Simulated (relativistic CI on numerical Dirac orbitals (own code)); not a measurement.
# Er XX (Er¹⁹⁺): levels and lines

Aim: the low levels of Er¹⁹⁺, their labels and the strongest lines; further runs change one setting each.

Method: Dirac-Coulomb-Breit CI, KLI orbitals optimised for each configuration, model QED (radiative potential, 1s self-energy scaled to tabulated hydrogen-like ionisation energies). Code: relativistic CI on numerical Dirac orbitals (own code) version 2.

**1. Starting point**

- ion: Er¹⁹⁺ (Er XX)
- nuclear charge: 68
- electrons: 49
- isotope: A = 166
- first configuration typed: [Kr] 4d10 4f3

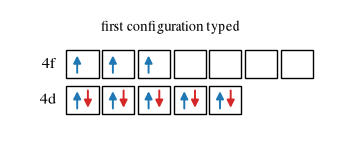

Occupation of the outer shells (arrows by Hund's rule).

**2. CI with the chosen configurations**

The run's settings:

```ini
atom Er  Z=68  charge=19  electrons=49
nucleus A=166  rms_radius_fm=5.2516
hamiltonian dirac-coulomb  breit=on  qed=on  c_scale=1
orbitals kli  potential=per-configuration
slater_scale 1
correlation none
mixing on
configurations
  [Kr] 4d10 4f3
  [Kr] 4d10 4f2 5s
  [Kr] 4d10 4f 5s2
  [Kr] 4d10 4f2 5p
  [Kr] 4d10 4f 5s 5p
  [Kr] 4d9 4f4
  [Kr] 4d10 4f 5p2
  [Kr] 4d10 4f 5s 5d
  [Kr] 4d10 4f2 5d
  [Kr] 4d10 4f 5p 5d
  [Kr] 4d9 4f2 5s2
  [Ar] 3d10 4s2 4p5 4d10 4f4
  [Kr] 4d10 4f2 5f
  [Kr] 4d9 4f3 5s
  [Kr] 4d10 4f 5d2
  [Kr] 4d10 4f2 6s
  [Kr] 4d9 4f2 5s 5p
  [Kr] 4d10 4f2 6p
  [Kr] 4d9 4f2 5p2
  [Kr] 4d10 4f2 5g
  [Kr] 4d10 4f2 6d
  [Ar] 3d10 4s 4p6 4d10 4f4
  [Kr] 4d10 4f2 6f
  [Kr] 4d10 4f2 7s
  [Ar] 3d10 4s2 4p5 4d10 4f2 5s2
  [Kr] 4d8 4f3 5s2
  [Kr] 4d10 4f2 7p
  [Ar] 3d10 4s2 4p5 4d10 4f2 5s 5p
  [Ar] 3d10 4s2 4p5 4d10 4f3 5s
  [Ar] 3d10 4s 4p6 4d10 4f2 5s2
end
```

Results of the run (chosen fields of its result record, rounded):

```text
status: converged
levels [i, E_cm, J2, conf, term, w_term, jj, w_jj, g, tau_s, A_per_gI_MHz, B_per_Q_MHz]:
  - [0, 0, 9, "4s2 4p6 4d10 4f3", "4I*", 0.9104, "4f5/2^3", 0.7275, 0.7419, "-", 2414, 862.8]
  - [1, 9088.1708, 11, "4s2 4p6 4d10 4f3", "4I*", 0.9713, "4f5/2^2 4f7/2", 0.9073, 0.9665, 0.03326, 1883, 923.5]
  - [2, 17830.874, 13, "4s2 4p6 4d10 4f3", "4I*", 0.9786, "4f5/2 4f7/2^2", 0.7435, 1.103, 0.03217, 1589, 1063]
  - [3, 26159.882, 15, "4s2 4p6 4d10 4f3", "4I*", 0.9419, "4f5/2 4f7/2^2", 0.4764, 1.19, 0.05567, 1430, 1268]
  - [4, 29008.399, 3, "4s2 4p6 4d10 4f3", "4F*", 0.82, "4f5/2^3", 0.6021, 0.496, "-", 2657, -562.6]
  - [5, 31555.466, 9, "4s2 4p6 4d10 4f3", "2H*", 0.5148, "4f5/2^2 4f7/2", 0.6597, 1.003, 0.01191, 1974, -929.1]
  - [6, 34683.787, 5, "4s2 4p6 4d10 4f3", "4F*", 0.9284, "4f5/2^2 4f7/2", 0.7383, 1.033, 0.1508, 1637, -462.2]
  - [7, 37989.193, 7, "4s2 4p6 4d10 4f3", "4F*", 0.7125, "4f5/2^2 4f7/2", 0.7729, 1.14, 0.1864, 1544, -1429]
  - [8, 38329.748, 3, "4s2 4p6 4d10 4f3", "4S*", 0.8104, "4f5/2^2 4f7/2", 0.7151, 1.829, 0.2376, 247, -217.9]
  - [9, 44199.507, 9, "4s2 4p6 4d10 4f3", "4F*", 0.6791, "4f5/2 4f7/2^2", 0.8642, 1.206, 0.01776, 1386, -925.1]
  - [10, 44393.601, 5, "4s2 4p6 4d10 4f3", "4G*", 0.9492, "4f5/2^3", 0.4394, 0.5855, 0.3845, 2538, -327.5]
  - [11, 46232.642, 11, "4s2 4p6 4d10 4f3", "2H*", 0.8592, "4f5/2 4f7/2^2", 0.7324, 1.103, 0.01207, 1488, -257.2]
  - [12, 46558.144, 7, "4s2 4p6 4d10 4f3", "4G*", 0.4556, "4f5/2^2 4f7/2", 0.6786, 1.002, 0.03068, 1744, 421.4]
  - [13, 50328.436, 13, "4s2 4p6 4d10 4f3", "2K*", 0.9557, "4f5/2^2 4f7/2", 0.6487, 0.9381, 0.01111, 1885, 3190]
  - [14, 53577.718, 7, "4s2 4p6 4d10 4f3", "4G*", 0.5108, "4f5/2 4f7/2^2", 0.6602, 0.9661, 0.02192, 1666, -1280]
  - [15, 56170.88, 9, "4s2 4p6 4d10 4f3", "4G*", 0.8458, "4f5/2 4f7/2^2", 0.7479, 1.149, 0.01732, 1478, 333.2]
  - [16, 56425.849, 3, "4s2 4p6 4d10 4f3", "2D*", 0.4158, "4f5/2 4f7/2^2", 0.6615, 1.095, 0.008023, 1265, -267.7]
  - [17, 58242.729, 15, "4s2 4p6 4d10 4f3", "2K*", 0.7805, "4f5/2^2 4f7/2", 0.5956, 1.051, 0.008785, 1664, 3632]
  - [18, 61836.308, 1, "4s2 4p6 4d10 4f3", "2P*", 0.8187, "4f5/2^2 4f7/2", 0.7098, 0.5427, 0.01892, 4453, "-"]
  - [19, 63372.142, 11, "4s2 4p6 4d10 4f3", "4G*", 0.7911, "4f5/2 4f7/2^2", 0.3861, 1.232, 0.03263, 1391, 45.97]
  - [20, 63706.542, 9, "4s2 4p6 4d10 4f3", "2G*", 0.6086, "4f7/2^3", 0.8123, 1.134, 0.008619, 1369, -1156]
  - [21, 65166.93, 5, "4s2 4p6 4d10 4f3", "2D*", 0.9272, "4f5/2 4f7/2^2", 0.7015, 1.188, 0.01341, 1448, -1410]
  - [22, 72774.221, 5, "4s2 4p6 4d10 4f3", "4D*", 0.6437, "4f5/2^2 4f7/2", 0.6513, 1.284, 0.01785, 1421, 879.5]
  - [23, 72982.948, 3, "4s2 4p6 4d10 4f3", "4D*", 0.6507, "4f5/2^2 4f7/2", 0.7649, 1.086, 0.06231, 1818, 341.1]
  - [24, 74400.832, 11, "4s2 4p6 4d10 4f3", "2I*", 0.7596, "4f5/2^2 4f7/2", 0.6406, 0.9723, 0.0196, 1713, 2132]
  - "... 375 more rows left out ..."
lines, the strongest and those to the lowest levels [upper, lower, type, S_au, A_per_s, branching]:
  - [13, 1, "M1", 0.4822, 65.16, 0.7237]
  - [17, 2, "M1", 0.4546, 50.58, 0.4443]
  - [158, 0, "E1", 0.2565, 8.186e+10, 0.3721]
  - [159, 65, "E1", 3.853, 1.086e+11, 0.7942]
  - [161, 0, "E1", 0.3831, 1.563e+11, 0.5142]
  - [164, 68, "E1", 2.222, 5.997e+10, 0.2982]
  - [166, 68, "E1", 4.121, 9.914e+10, 0.7044]
  - [167, 69, "E1", 2.279, 9.573e+10, 0.5422]
  - [170, 1, "E1", 0.3356, 1.105e+11, 0.482]
  - [172, 2, "E1", 0.3049, 7.1e+10, 0.325]
  - [172, 75, "E1", 2.52, 5.829e+10, 0.2668]
  - [175, 2, "E1", 0.3643, 9.935e+10, 0.4096]
  - [181, 75, "E1", 4.412, 9.239e+10, 0.5741]
  - [183, 2, "E1", 0.2848, 7.878e+10, 0.3531]
  - [185, 3, "E1", 0.3682, 8.578e+10, 0.3846]
  - [185, 92, "E1", 3.678, 5.233e+10, 0.2346]
  - [192, 3, "E1", 0.2689, 5.57e+10, 0.3893]
  - [192, 95, "E1", 5.856, 7.12e+10, 0.4976]
  - [195, 98, "E1", 4.38, 6.163e+10, 0.348]
  - [202, 13, "E1", 0.4261, 1.127e+11, 0.4618]
  - [206, 104, "E1", 7.814, 8.343e+10, 0.925]
  - [214, 111, "E1", 3.847, 5.18e+10, 0.3416]
  - [218, 109, "E1", 4.95, 6.091e+10, 0.3005]
  - [223, 17, "E1", 0.6104, 1.406e+11, 0.4687]
  - [231, 27, "E1", 0.5151, 1.151e+11, 0.4596]
  - [231, 115, "E1", 4.074, 5.79e+10, 0.2312]
  - [235, 28, "E1", 0.3375, 8.771e+10, 0.3456]
  - [238, 29, "E1", 0.734, 1.442e+11, 0.4904]
  - [238, 84, "E1", 3.994, 8.749e+10, 0.2975]
  - [247, 27, "E1", 0.4425, 1.029e+11, 0.4163]
  - [250, 29, "E1", 0.3204, 6.501e+10, 0.3418]
  - [250, 121, "E1", 5.395, 6.909e+10, 0.3632]
  - [256, 129, "E1", 3.97, 7.62e+10, 0.4364]
  - [257, 130, "E1", 7.81, 8.405e+10, 0.6813]
  - [258, 37, "E1", 0.3208, 1.219e+11, 0.4739]
  - [259, 38, "E1", 0.3337, 1.686e+11, 0.5827]
n_levels_all: 9645
total_energy [Ha]: -12941.588565
configurations [conf, odd, states, E_av_cm, breit_Ha, qed_Ha, corr_Ha]:
  - ["4s2 4p6 4d10 4f3", 1, 364, 69093.5, 12.77, 8.609, "-"]
  - ["4s2 4p6 4d10 4f2 5s", 0, 182, 394758, 12.78, 8.619, "-"]
  - ["4s2 4p6 4d10 4f 5s2", 1, 14, 783867, 12.8, 8.629, "-"]
  - ["4s2 4p6 4d10 4f2 5p", 1, 546, 738597, 12.78, 8.611, "-"]
  - ["4s2 4p6 4d10 4f 5s 5p", 0, 168, 1.10868e+06, 12.8, 8.621, "-"]
  - ["4s2 4p6 4d9 4f4", 0, 10010, 1.49248e+06, 12.76, 8.61, "-"]
  - ["4s2 4p6 4d10 4f 5p2", 1, 210, 1.47138e+06, 12.8, 8.613, "-"]
  - ["4s2 4p6 4d10 4f 5s 5d", 1, 280, 1.60894e+06, 12.79, 8.62, "-"]
  - ["4s2 4p6 4d10 4f2 5d", 0, 910, 1.22126e+06, 12.78, 8.61, "-"]
  - ["4s2 4p6 4d10 4f 5p 5d", 0, 840, 1.95579e+06, 12.79, 8.612, "-"]
  - ["4s2 4p6 4d9 4f2 5s2", 0, 910, 2.19161e+06, 12.78, 8.629, "-"]
  - ["4s2 4p5 4d10 4f4", 1, 6006, 2.86235e+06, 12.73, 8.607, "-"]
  - ["4s2 4p6 4d10 4f2 5f", 1, 1274, 1.73664e+06, 12.77, 8.61, "-"]
  - ["4s2 4p6 4d9 4f3 5s", 1, 7280, 1.81075e+06, 12.77, 8.619, "-"]
  - "... 16 more rows left out ..."
radial 4s2 4p6 4d10 4f3 [Ha, bohr]: {"<r^-3>(4f)": 18.345, "<r^1>(4f)": 0.54825, "<r^2>(4f)": 0.34869, "<r^4>(4f)": 0.20651, "<r^6>(4f)": 0.1869, "F2(4f,4f)": 0.85413, "F4(4f,4f)": 0.55213, "F6(4f,4f)": 0.40225, "zeta(4f)": 0.017682}
radial 4s2 4p6 4d10 4f2 5s [Ha, bohr]: {"<r^-3>(4f)": 18.853, "<r^1>(4f)": 0.54175, "<r^2>(4f)": 0.34035, "<r^4>(4f)": 0.19695, "<r^6>(4f)": 0.175, "F2(4f,4f)": 0.86618, "F4(4f,4f)": 0.56036, "F6(4f,4f)": 0.40838, "zeta(4f)": 0.018329, "<r^1>(5s)": 0.953, "<r^2>(5s)": 1.0109, "<r^4>(5s)": 1.3841, "G3(4f,5s)": 0.14}
ionisation_energy [eV]: 480.39
```

It took 8.3 s on 1 thread, shared host.

The same levels in spectroscopic notation (° marks odd parity):

```
                          level  energy (cm⁻¹)  LS purity (%)  jj purity (%)  radiative lifetime (s)
                     4f3 4I°9/2            0.0             91             73                       -
                    4f3 4I°11/2         9088.2             97             91                   0.033
                    4f3 4I°13/2        17830.9             98             74                   0.032
                    4f3 4I°15/2          26160             94             48                   0.056
                     4f3 4F°3/2          29008             82             60                       -
                     4f3 2H°9/2          31555             51             66                   0.012
                     4f3 4F°5/2          34684             93             74                    0.15
                     4f3 4F°7/2          37989             71             77                    0.19
                     4f3 4S°3/2          38330             81             72                    0.24
                     4f3 4F°9/2          44200             68             86                   0.018
                     4f3 4G°5/2          44394             95             44                    0.38
                    4f3 2H°11/2          46233             86             73                   0.012
4f3 [4f5/2^2 4f7/2] J=7/2° (ii)          46558             46             68                   0.031
                    4f3 2K°13/2          50328             96             65                   0.011
```

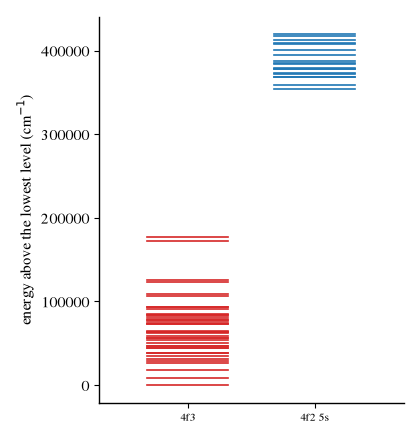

Levels by configuration, even parity blue and odd red; grey lines, where drawn, are strong E1 transitions.

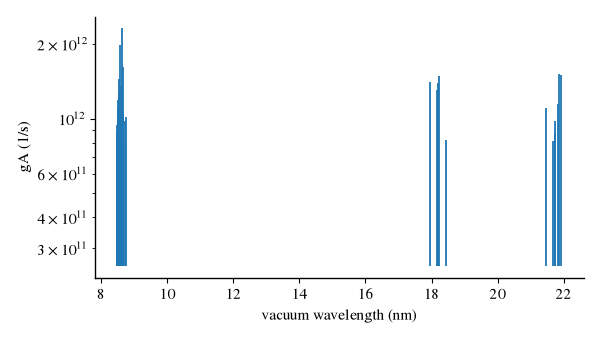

The strongest E1 lines among the lowest 400 of 9645 levels, at the computed wavelengths.

Strongest E1 lines among the lowest 400 of 9645 levels, by gA:

```
                  upper                               lower  wavelength (nm)   A (1/s)
     4f2 5d 2K15/2 (ii)                         4f3 2L°17/2            8.638  1.44e+11
4f2 5d 2I13/2 + 2K (ii)                         4f3 2K°15/2            8.564  1.41e+11
    4f2 5d 2I13/2 (iii)                         4f3 2L°15/2            8.652  1.15e+11
          4f2 5d 2L17/2                      4f2 5p 2K°15/2            21.87  8.41e+10
          4f2 5d 4K17/2                      4f2 5p 4I°15/2            21.93  8.34e+10
          4f2 5d 4K15/2      4f2 5p [4f7/2^2 5p1/2] J=13/2°            18.22  9.24e+10
     4f2 5d 2I13/2 (iv)                         4f3 2L°15/2            8.539  1.03e+11
     4f2 5d 2K15/2 (ii)                      4f2 5p 2K°13/2            17.95  8.75e+10
          4f2 5d 4K13/2  4f2 5p [4f5/2 4f7/2 5p1/2] J=11/2°            18.19  9.91e+10
     4f2 5d 2I11/2 + 4H                         4f3 2K°13/2            8.611  1.13e+11
```

[end of part 1 of 2]
